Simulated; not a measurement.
# KMgF₃: infrared lines

KMgF₃ (space group Pm3̄m, No. 221), a = 4.017 Å. The modes were computed with PBE+D3(BJ) by linear response (a plane-wave cutoff of 420 eV and 6 × 6 × 6 k-points), at the computed lattice constants. Each line is drawn with a width of 10 cm⁻¹, chosen for the plot; the lines are those of transverse modes, and the longitudinal ones of polar modes lie higher.

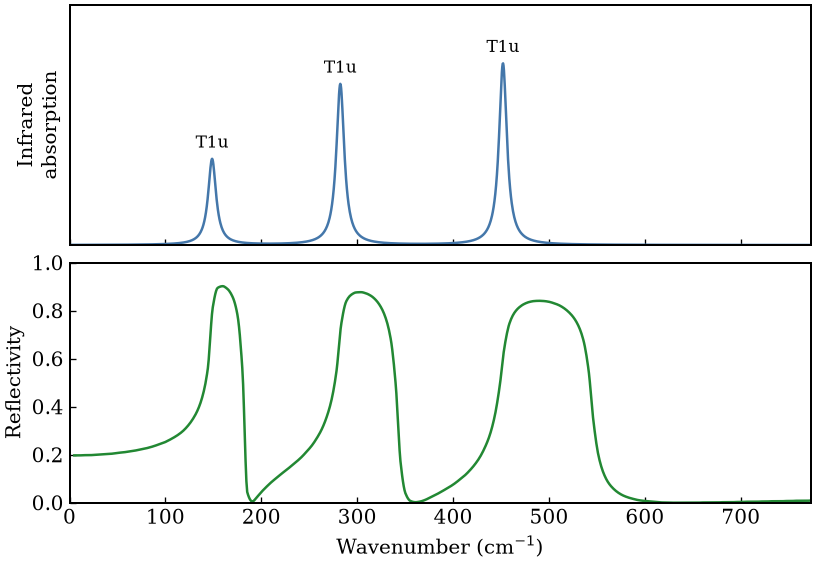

Of the 15 modes at the zone centre three are acoustic. The other 12 lie at four frequencies. The strongest infrared line is the T1u one at 452.0 cm⁻¹. The vibrations raise the dielectric constant from 2.08 (electrons alone) to 6.73. More than 80 % of the light is reflected from about 150 to 175 cm⁻¹, from about 285 to 325 cm⁻¹ and from about 465 to 520 cm⁻¹: reststrahlen bands. The reflectivity treats each mode as an oscillator whose damping is assumed to be 2 % of its frequency.

| frequency (cm⁻¹) | modes | symmetry | infrared (strongest = 100) |
| --- | --- | --- | --- |
| 148.7 | 3 | T1u | 47 |
| 184.6 | 3 | T2u | 0 |
| 282.4 | 3 | T1u | 89 |
| 452.0 | 3 | T1u | 100 |

The run (DFPT phonons, PBE+D3(BJ), KMgF3, 5 atoms, k-mesh 6×6×6, cutoff 420 eV) took 41 s on 4 threads of Arm Neoverse N1, shared host.
